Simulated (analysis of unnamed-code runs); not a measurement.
# Levels of V_Cl in a monolayer of HfNCl

A Cl vacancy (V_Cl) in a single layer of HfNCl, cut from the R3̄m crystal, in a cell of 54 atoms before the defect (PBEsol). Dots mark filled levels, one electron each.

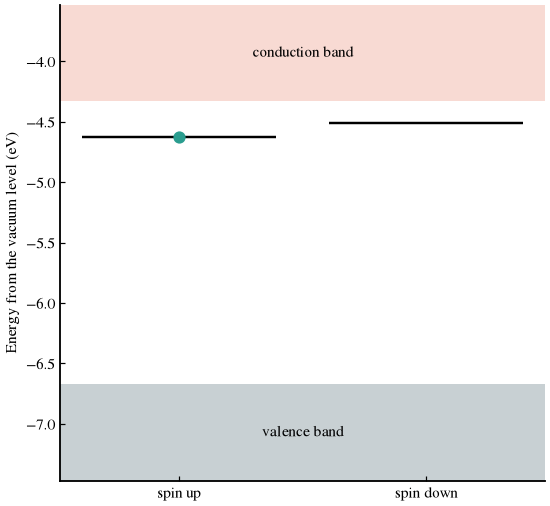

The host's gap runs from 6.67 to 4.33 eV below the vacuum, so it is 2.34 eV wide. Gaps by PBEsol fall short of measured ones as a rule, and spin–orbit coupling, left out here, shifts the band edges too. More than 0.15 eV from its edges the defect has one filled level, 2.05 eV (spin up) above the valence edge, and one empty one, 2.16 eV (spin down) above the valence edge. With a total moment of 1 μB the two spins have different levels. The neutral defect costs 3.42 eV if Cl is exchanged with the pure element, which is one end of the range of conditions. Only a total moment of 1 μB was run, so a state with another moment may lie lower. The layer was cut from the bulk crystal; whether it can stand alone isn't tested. These are one-particle levels of the neutral defect at the zone centre; they show where charge could go, not at which Fermi level the charge changes.

Values given without a source come from calculations.

Wall times in the study that this comes from, which may hold more runs than are used here (cutoff 420 eV), all on 4 threads of Arm Neoverse N1, shared host:

| run | level | formula | atoms | k-mesh | wall time |
| --- | --- | --- | --- | --- | --- |
| cell relaxation | PBEsol | HfNCl | 6 | 11×11×1 | 45 s |
| SCF | PBEsol | HfNCl | 54 | 1×1×1 | 25 s |
| relaxation of atoms | PBEsol | HfNCl | 54 | 1×1×1 | 2 min |
| SCF and bands | PBEsol | HfNCl | 6 | 3×3×1 | 12 s |
| relaxation of atoms | PBEsol, spin-polarised | Hf18N18Cl17 | 53 | 1×1×1 | 28 min |
| SCF | PBEsol, spin-polarised | Hf18N18Cl17 | 53 | 1×1×1 | 6.7 min |
